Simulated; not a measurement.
## Single-point calculation, with input and output: TiBr₂

The run: single-point calculation of TiBr₂ (P-3m1, 3 atoms in the cell). Method and program: DFT revPBE, scalar-relativistic, plane waves, PAW, spin-polarised.

The structure derives from an entry of the Crystallography Open Database. It belongs to a series of runs on one base structure; here: as before, with the keys of group rho set back to the reference's. Figures and captions count atoms from 1; the log counts them from 0 in places.

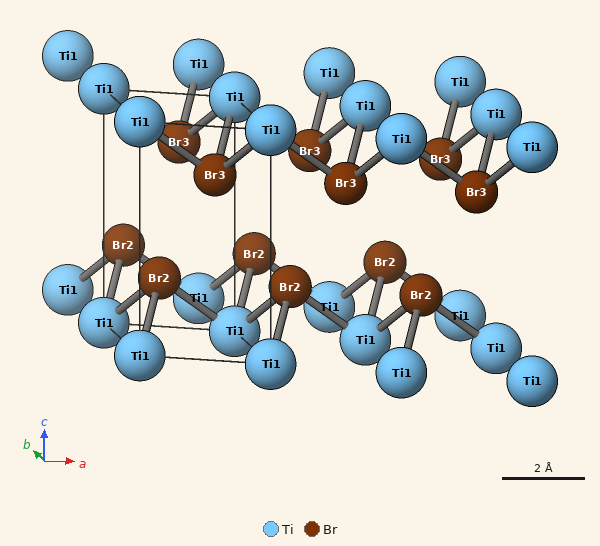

**Figure 1.** The input geometry (ball-and-stick view of the cell of the calculation, repeated 3 × 2 × 1, seen slightly off an axis; atoms are numbered from 1 in the order of the input). Near neighbours in the crystal (not all of them lie inside the picture): Ti has 6 Br at 2.43 Å; Br has 3 Ti at 2.43 Å.

**Input file**
```yaml
crystal:
  lattice:
    - [3.3290955921, 0.0, 0.0]
    - [-1.6645477961, 2.8830813544, 0.0]
    - [0.0, 0.0, 5.9554915293]
  atoms:
    - { symbol: Ti, position: [0.0, 0.0, 0.0], spin: 1.47 }
    - { symbol: Br, position: [0.3333333333, 0.6666666667, 0.25] }
    - { symbol: Br, position: [0.6666666667, 0.3333333333, 0.75] }
basis:
  ecutwfc: 420
kpoints:
  mp_grid: { kspacing: 0.71 }
hamiltonian:
  xc: revpbe
scf:
  occupations: { method: tetrahedron, width: 0.05 }
  algorithm: density_mixing
  self_checks: high
  max_iter: 65
output:
  forces: true
  stress: true
  eigenvalues: true
  populations: true
magnetization:
  spin_polarized: true
```

Machine: 1 thread of an x86-64 CPU, shared host.

Launched with:
```bash
dft run input.yaml --threads 1 --pin off --max-ram 1331MiB --backend cpu --events-out ev --progress --plain --runs-dir out
```

**Output**
```
Warning: output.forces, output.stress, relax.cell or npt_langevin: where a Kohn–Sham band that disperses or a degenerate level is filled in part under the method tetrahedron, the forces or the stress that this run publishes need not agree with its energy (scf.occupations.method in the input reference, under Limitations); prefer a smearing scheme for the forces or the stress
Warning: scf.occupations.width is set but nothing reads it: it is the width of a smearing, and this deck's scf.occupations.method fills the bands without one; leave width out of the next deck (a restart compares it), or set method to a smearing (fermi_dirac, gaussian, methfessel_paxton, cold)
band count auto-derived: 19 (N_el = 26.0; filled up to band 13; 18 by the electrons, moments and atoms)
Engine: dft, x86_64-unknown-linux-gnu
Pseudopotentials: kind: paw
Pseudopotential: Ti, paw, valence charge 12, recommended cutoff 420 eV (normal), Ti.paw
Pseudopotential: Br, paw, valence charge 7, recommended cutoff 420 eV (normal), Br.paw
Functional definition: revPBE
  parameter kappa = 1.245
  parameter beta = 0.06672455060314922
  exchange = pbe_x(kappa = kappa, mu = beta*pi^2/3)
  correlation = pbe_c(beta = beta)
Crystal: 3 atoms, lattice volume = 57.161 Å³
Basis set: ecut = 420 eV, 1147 PW (Γ), exchange–correlation on 48×48×80 points (8 copies of the dense FFT grid, shifted against one another)
Bands: 19, of which v1, the nominal top of the filled ones, is band 13 counted from 1 (12 counted from 0)
Symmetry: 12 space group operations
Space group: P-3m1 (ITA 164), of the structure as read, at distance tolerance 3.9e-5 Å
Magnetic group: BNS 164.85 (UNI 1315), of the structure as read, at distance tolerance 3.9e-5 Å
k-points: 8 of 32
Non-local potential: Ti, projectors of the file, l = 0: 3, l = 1: 2, l = 2: 3, l = 3: 1
Non-local potential: Br, projectors of the file, l = 0: 2, l = 1: 2, l = 2: 2
PAW form: soft (Blöchl's): semilocal exchange-correlation on the pseudo side does not see the compensation charge
PAW frozen core: Ti, regenerated for the run's functional, and the local potential with it (the file was generated under x = pbe(κ = 0.804, μ = 0.2195149727645171), c = pbe(β = 0.06672455060314922))
PAW frozen core: Br, regenerated for the run's functional, and the local potential with it (the file was generated under x = pbe(κ = 0.804, μ = 0.2195149727645171), c = pbe(β = 0.06672455060314922))
PAW one-centre angular grid: Ti, 590 points (default); XC on 64 Gauss nodes
PAW one-centre angular grid: Br, 110 points (default); XC on 64 Gauss nodes
Initial density: superposition of atomic densities (chi_scale 0.1, normalization cell, long waves kept (reshape's long-wave potential 0.09 eV rms))
Starting moments: Σ|m| = 1.47 μB on 1 of 3 sites
Initial wavefunctions: pseudopotential atomic-orbital guess
Functional: x = revpbe(κ = 1.245, μ = 0.2195149727645171), c = pbe(β = 0.06672455060314922)
SCF iter   1: F=—  HF=-8087.734009 eV  |F-HF|=—  |Δ(HF+E_count)|=         —  Δρ=1.18e-1 (↑1.13e-1 ↓1.18e-1)  dr2=7.40e1  dr2_m=5.74e-2  M=1.214 μB ∫|m|=1.477 μB  β_m=1.00  ethr=3.10e-3  ⟨swp⟩=6.9  Hψ=1737  notcnv=0
preconditioner: auto → Kerker (q_TF=auto, 2.393 Å⁻¹)  [metal: no gap  n_scr=10 (ndim 8)  ℏωp=20.8 eV  f_vac=0.000]
spin=Collinear: Kerker preconditioning applied to the charge; magnetization (m = ρ↑ − ρ↓) channel mixes plain (no charge-response kernel on spin).
SCF iter   2: F=—  HF=-8081.298479 eV  |F-HF|=—  |Δ(HF+E_count)|=    6.44e0  Δρ=3.44e-2 (↑3.44e-2 ↓3.02e-2)  dr2=5.90e0  dr2_m=2.55e-1  M=0.605 μB ∫|m|=0.723 μB  β_m=0.30  ethr=3.10e-3  ⟨swp⟩=3.6  Hψ=816  notcnv=0  defer=13
SCF iter   3: F=—  HF=-8080.735866 eV  |F-HF|=—  |Δ(HF+E_count)|=   5.63e-1  Δρ=2.76e-2 (↑2.76e-2 ↓2.40e-2)  dr2=3.56e0  dr2_m=1.90e-1  M=0.493 μB ∫|m|=0.601 μB  β_m=0.30  ethr=3.10e-3  ⟨swp⟩=2.4  Hψ=543  notcnv=0  defer=13
SCF iter   4: F=—  HF=-8079.927869 eV  |F-HF|=—  |Δ(HF+E_count)|=   8.08e-1  Δρ=1.82e-2 (↑1.81e-2 ↓1.82e-2)  dr2=2.04e-1  dr2_m=1.37e-1  M=0.400 μB ∫|m|=0.482 μB  β_m=0.30  ethr=3.10e-3  ⟨swp⟩=2.9  Hψ=679  notcnv=0  defer=13
SCF iter   5: F=—  HF=-8079.910997 eV  |F-HF|=—  |Δ(HF+E_count)|=   1.69e-2  Δρ=1.52e-2 (↑1.52e-2 ↓1.42e-2)  dr2=9.27e-2  dr2_m=9.84e-2  M=0.330 μB ∫|m|=0.406 μB  β_m=0.30  ethr=7.86e-4  ⟨swp⟩=2.2  Hψ=441  notcnv=0  defer=12
SCF iter   6: F=—  HF=-8079.917375 eV  |F-HF|=—  |Δ(HF+E_count)|=   6.38e-3  Δρ=1.16e-2 (↑1.16e-2 ↓1.13e-2)  dr2=7.80e-3  dr2_m=6.61e-2  M=0.281 μB ∫|m|=0.349 μB  β_m=0.30  ethr=3.56e-4  ⟨swp⟩=2.2  Hψ=509  notcnv=0  defer=12
SCF iter   7: F=—  HF=-8079.931973 eV  |F-HF|=—  |Δ(HF+E_count)|=   1.46e-2  Δρ=9.94e-3 (↑8.43e-3 ↓9.94e-3)  dr2=4.83e-3  dr2_m=4.34e-2  M=0.245 μB ∫|m|=0.304 μB  β_m=0.30  ethr=3.00e-5  ⟨swp⟩=3.4  Hψ=645  notcnv=0  defer=8
SCF iter   8: F=—  HF=-8079.935933 eV  |F-HF|=—  |Δ(HF+E_count)|=   3.96e-3  Δρ=7.94e-3 (↑7.06e-3 ↓7.94e-3)  dr2=9.94e-4  dr2_m=2.94e-2  M=0.213 μB ∫|m|=0.265 μB  β_m=0.30  ethr=1.86e-5  ⟨swp⟩=2.9  Hψ=515  notcnv=0  defer=8
Mixer restart at iter 8: flushing history
spin-set hold released at iteration 8 (site moments contracting): the magnetisation degrees of freedom join the quasi-Newton model from the next iteration; the mixer history was flushed
SCF iter   9: F=—  HF=-8079.935817 eV  |F-HF|=—  |Δ(HF+E_count)|=   1.16e-4  Δρ=6.29e-3 (↑6.04e-3 ↓6.29e-3)  dr2=2.96e-4  dr2_m=1.98e-2  M=0.188 μB ∫|m|=0.233 μB  β_m=0.52  ethr=3.82e-6  ⟨swp⟩=3.1  Hψ=524  notcnv=0  defer=7
SCF iter  10: F=—  HF=-8079.914585 eV  |F-HF|=—  |Δ(HF+E_count)|=   2.12e-2  Δρ=2.40e-3 (↑1.68e-3 ↓2.40e-3)  dr2=6.95e-4  dr2_m=2.09e-3  M=0.086 μB ∫|m|=0.114 μB  β_m=0.60  ethr=1.14e-6  ⟨swp⟩=3.9  Hψ=779  notcnv=0  defer=7
SCF iter  11: F=—  HF=-8079.909088 eV  |F-HF|=—  |Δ(HF+E_count)|=   5.50e-3  Δρ=7.56e-4 (↑6.98e-4 ↓7.56e-4)  dr2=2.41e-5  dr2_m=2.60e-4  M=0.040 μB ∫|m|=0.054 μB  β_m=0.80  ethr=1.14e-6  ⟨swp⟩=3.1  Hψ=705  notcnv=0  defer=7
SCF iter  12: F=—  HF=-8079.909202 eV  |F-HF|=—  |Δ(HF+E_count)|=   1.14e-4  Δρ=2.87e-4 (↑2.74e-4 ↓2.87e-4)  dr2=5.79e-6  dr2_m=4.02e-5  M=0.014 μB ∫|m|=0.021 μB  β_m=0.90  ethr=9.25e-8  ⟨swp⟩=3.8  Hψ=791  notcnv=0  defer=7
SCF iter  13: F=—  HF=-8079.909257 eV  |F-HF|=—  |Δ(HF+E_count)|=   5.55e-5  Δρ=1.58e-4 (↑1.40e-4 ↓1.58e-4)  dr2=2.17e-6  dr2_m=1.09e-5  M=0.005 μB ∫|m|=0.010 μB  β_m=0.95  ethr=2.23e-8  ⟨swp⟩=3.5  Hψ=711  notcnv=0  defer=8
SCF iter  14: F=—  HF=-8079.909345 eV  |F-HF|=—  |Δ(HF+E_count)|=   8.74e-5  Δρ=8.61e-5 (↑8.61e-5 ↓6.09e-5)  dr2=5.01e-7  dr2_m=2.76e-6  M=0.001 μB ∫|m|=0.004 μB  β_m=0.98  ethr=8.36e-9  ⟨swp⟩=3.5  Hψ=711  notcnv=0  defer=8
SCF iter  15: F=—  HF=-8079.909374 eV  |F-HF|=—  |Δ(HF+E_count)|=   2.94e-5  Δρ=2.70e-5 (↑1.12e-5 ↓2.70e-5)  dr2=1.75e-7  dr2_m=1.78e-7  M=0.000 μB ∫|m|=0.001 μB  β_m=0.99  ethr=1.93e-9  ⟨swp⟩=3.6  Hψ=756  notcnv=0  defer=8
iter 16 did not close the SCF: its close was put off for a magnetic moment that had not settled (scf_convergence_deferred on its scf_iter line)
SCF iter  16: F=-8079.909378 eV  HF=-8079.909378 eV  |F-HF|=3.61e-8  |Δ(HF+E_count)|=   3.49e-6  Δρ=9.39e-6 (↑5.58e-6 ↓9.39e-6)  dr2=1.14e-8  dr2_m=2.72e-8  M=-0.000 μB ∫|m|=0.000 μB  β_m=0.97  ethr=3.85e-10  ⟨swp⟩=7.1  Hψ=1283  notcnv=0
iter 17 did not close the SCF: its close was put off for a magnetic moment that had not settled (scf_convergence_deferred on its scf_iter line)
SCF iter  17: F=-8079.909377 eV  HF=-8079.909377 eV  |F-HF|=1.12e-9  |Δ(HF+E_count)|=   1.07e-6  Δρ=1.15e-6 (↑9.86e-7 ↓1.15e-6)  dr2=3.16e-9  dr2_m=4.11e-10  M=0.000 μB ∫|m|=0.000 μB  β_m=0.99  ethr=4.39e-11  ⟨swp⟩=2.0  Hψ=1198  notcnv=0
SCF iter  18: F=-8079.909376 eV  HF=-8079.909376 eV  |F-HF|=2.22e-10  |Δ(HF+E_count)|=   5.45e-8  Δρ=4.19e-7 (↑4.19e-7 ↓1.74e-7)  dr2=4.58e-10  dr2_m=1.95e-11  M=0.000 μB ∫|m|=0.000 μB  ethr=1.21e-11  ⟨swp⟩=1.4  Hψ=935  notcnv=0
WARN: the starting moments were not kept: the SCF closed with an absolute magnetisation of 1.2e-5 μB, where they sum to 1.47 μB in size (1 site). That is at most 0.1 of that sum. Measured as dr2_m measures the in/out step, that magnetisation stands 7.0e-11 eV from none, at or under the dr2_threshold of 1.0e-7 eV: it is no larger than a step whose dr2_m would equal this threshold. The system may hold no moment; this SCF shows only that its start led to no more than that. To try another start: raise the starting moments (crystal.atoms[].spin, magnetization.per_species, magnetization.initial_magnetization, or on a non-collinear deck that types none of these the spinor_matrix: blocks that start its atoms; where the total moment is fixed, keep their sum and leave initial_magnetization as it is; typed ones take the place of any that the run laid by itself, positive ones on a crystal's lanthanoids without a Hubbard term where scf.initial_density.shell_occupations: [] is typed) or, if the notice of its spin-set hold's release reads "site moments contracting" or "site moments show no strong build", lengthen the hold (scf.mixing.spin_hold: { on: { confirm: 4 } }). Each may lead to a state that holds a moment. A second SCF, from the converged charge density, with the starting moments and any scf.initial_density.shell_occupations laid on it anew, would have followed, and was not run: the deck does not ask for one (magnetization.retry_lost_moments is false, the default). To let it run, set magnetization.retry_lost_moments: true and run the deck again, where that key's refused combinations let it; where memory then withholds it, that run's warning says so.
SCF 1 converged in 18 iterations: F = -8079.909376 eV  dr2 = 4.58e-10
  greatest PAW one-centre occupation: 0.999 electrons in one spin orbital (limit 2), on the Ti atom at site 0 (counted from 0), in its partial waves of l = 0
```

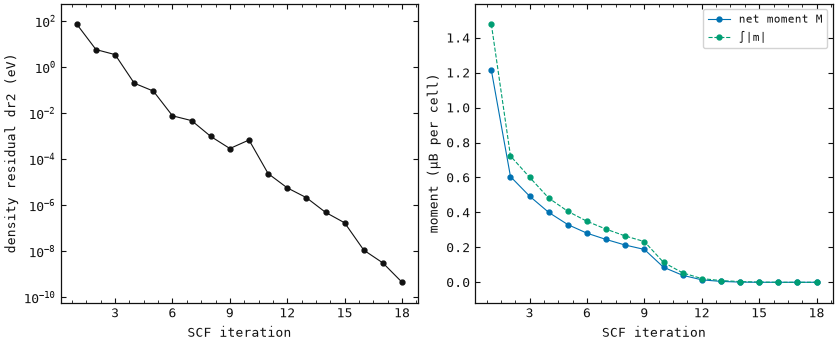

**Figure 2.** Convergence of the self-consistent field: density residual dr2 and magnetic moment against the SCF iteration. The residual comes down, with one marked jump up, by a factor of about 2.5, at step 10. The net moment goes from 1.2 to 0.0 μB per cell, and ∫|m| falls to zero.

```
this state was not tested for a lower state beside it, because cold or Methfessel-Paxton smearing, or corrected tetrahedra, fill the levels in a way that the test cannot read (fill_not_monotonic; see scf.lower_state_search)
SCF converged after 18 iterations
Magnetization: 0.0000 μB (13.0000 up, 13.0000 down)
Absolute magnetization: 0.0000 μB (∫|ρ↑−ρ↓|, with the PAW one-centre terms)
Spin contamination: 0.0000 ħ² per cell (⟨S²⟩ above its minimum at these occupations)
Per-site moments (μB) at R_I (Å): [(7.575459836185308e-6, 1.002895577902177), (-3.0771659638604124e-7, 1.0028955779021773), (-3.0771659637152474e-7, 1.002895577902177)]
Free energy (F): -8079.909376 eV
Harris-Foulkes:  -8079.909376 eV  (|F-HF|=2.22e-10)
Internal energy: -8079.885939 eV  (E = F + TS)
E sigma→0 (E₀):  -8079.909376 eV
Entropy (-TS):   -0.023437 eV (-7.812 meV/atom)
Fermi energy:    11.784277 eV
--- Per-component energies (eV) ---
  E_band       = -156.761751
  E_kinetic    = 554.084116
  E_local      = -1709.760798  (includes V_loc(G=0)·N_el)
  E_nonlocal   = 150.966188
  E_hartree    = 689.823288
  E_xc         = -632.398093
  E_vxc        = -335.690320  (∫ρ·V_xc dr)
  E_paw        = -5553.954857  (= ΣΔE_a)
  E_vpaw       = -196.008603  (= ΣTr[D̂ρ^β])
  E_aug_tail   = 0.000140  (compensation charges beyond the density's cutoff)
  E_ewald      = -1578.522837
  E_core_change = -0.123087  (= ΣΔE_core)
  E_smearing   = -0.023437  (= −TS)
  E_closure    = -0.000000  (closes the sum)
  Σ components = -8079.909376   (vs F -8079.909376, Δ=0.00e0)
--- Forces (eV/Å), atoms counted from 1 ---
  atom   1  Ti    -0.00000000    -0.00000000     0.00000000
  atom   2  Br    -0.00000000     0.00000000     2.51536019
  atom   3  Br     0.00000000    -0.00000000    -2.51536019
  max |Σ_I F_I| component: 1.16e-18 eV/Å
--- Stress (GPa, compression-positive) ---
       24.102401       0.000000      -0.000000
        0.000000      24.102401      -0.000000
        0.000000      -0.000000      27.931904
  P = ⅓ Tr σ = 25.3789 GPa (253.789 kbar)
--- Band table (eV; the first three rows and the last of 16) ---
  k-point 0 ↑: bands = ["-45.8208", "-22.1555", "-22.0977", "-22.0977", "-7.1038", "-5.9063", "3.1353", "6.7341", "6.7341", "7.8824", "8.6699", "8.6699", "11.2577", "11.5316", "11.5316", "13.7439", "13.7439", "15.5505", "15.7296"]
  k-point 1 ↑: bands = ["-45.8208", "-22.1558", "-22.0977", "-22.0977", "-6.8028", "-6.3067", "4.5592", "5.6014", "6.8025", "6.8025", "8.5167", "8.5167", "11.5112", "11.5112", "11.8430", "13.9915", "13.9915", "16.1406", "17.3583"]
  k-point 2 ↑: bands = ["-45.8109", "-22.2053", "-22.1260", "-22.1202", "-6.4721", "-5.7141", "4.0248", "5.1549", "5.6184", "6.6852", "7.4256", "7.6356", "10.8524", "12.2346", "12.3897", "13.9442", "13.9515", "17.3667", "17.7502"]
  k-point 7 ↓: bands = ["-45.8010", "-22.2683", "-22.1850", "-22.0968", "-5.6436", "-5.5654", "4.0007", "4.1205", "5.6391", "5.8243", "6.2821", "6.4084", "11.6807", "11.8085", "13.1824", "13.6736", "14.6151", "17.1902", "17.4792"]
--- Löwdin populations: 3 sites ---
  site symbol       q [e]    m [muB]
     0     Ti     11.7586     0.0000
     1     Br      7.0095    -0.0000
     2     Br      7.0095    -0.0000
  spilling = 0.008555 (of n_electrons = 26.000000)
```

**File populations.tsv**
```
# site	symbol	l	j	q_up	q_dn
# orbitals = lowdin
# n_electrons = 26.000000
# spilling = 0.008555
0	Ti	0_3S	-	0.975102	0.975102
0	Ti	0_4S	-	0.275159	0.275159
0	Ti	1_3P	-	2.998888	2.998888
0	Ti	2_3D	-	1.630139	1.630130
1	Br	0_4S	-	0.902918	0.902918
1	Br	1_4P	-	2.601832	2.601833
2	Br	0_4S	-	0.902918	0.902918
2	Br	1_4P	-	2.601832	2.601833
```

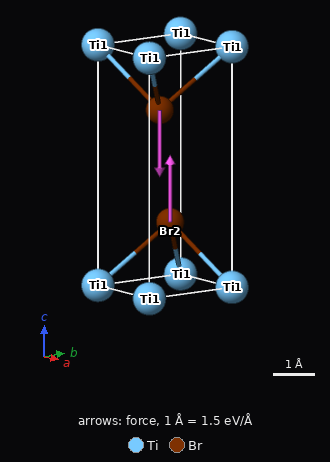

**Figure 3.** Forces on the atoms as pink arrows (ball-and-stick view of the cell of the calculation, seen slightly off an axis; atoms are numbered from 1 in the order of the input). The largest act on Br2, Br3 (2.52 eV/Å). The geometry is not a stationary point of this energy.

**Summary**

| quantity | value |
| --- | --- |
| outcome | converged |
| space group (tolerance 0.01 Å) | P-3m1 (164) |
| electrons treated | 26 |
| free energy | −8079.9094 eV |
| Fermi energy | 11.784 eV |
| gap on the k-point mesh | none (metallic) |
| net moment of the cell | 0.00 μB |
| integrated absolute moment | 0.00 μB |
| pressure | 25.38 GPa |
| largest force (length of the vector) | 2.515 eV/Å |
| wall time | 4.4 s |
| peak memory | 0.32 GiB |

**Remarks**

Notes on the run: some starting moments were not kept; the state was not tested for a lower one; forces and stress from tetrahedron occupations may miss the slope of the energy. The cell is under a pressure of 25 GPa at this level, so it is not at its equilibrium volume.
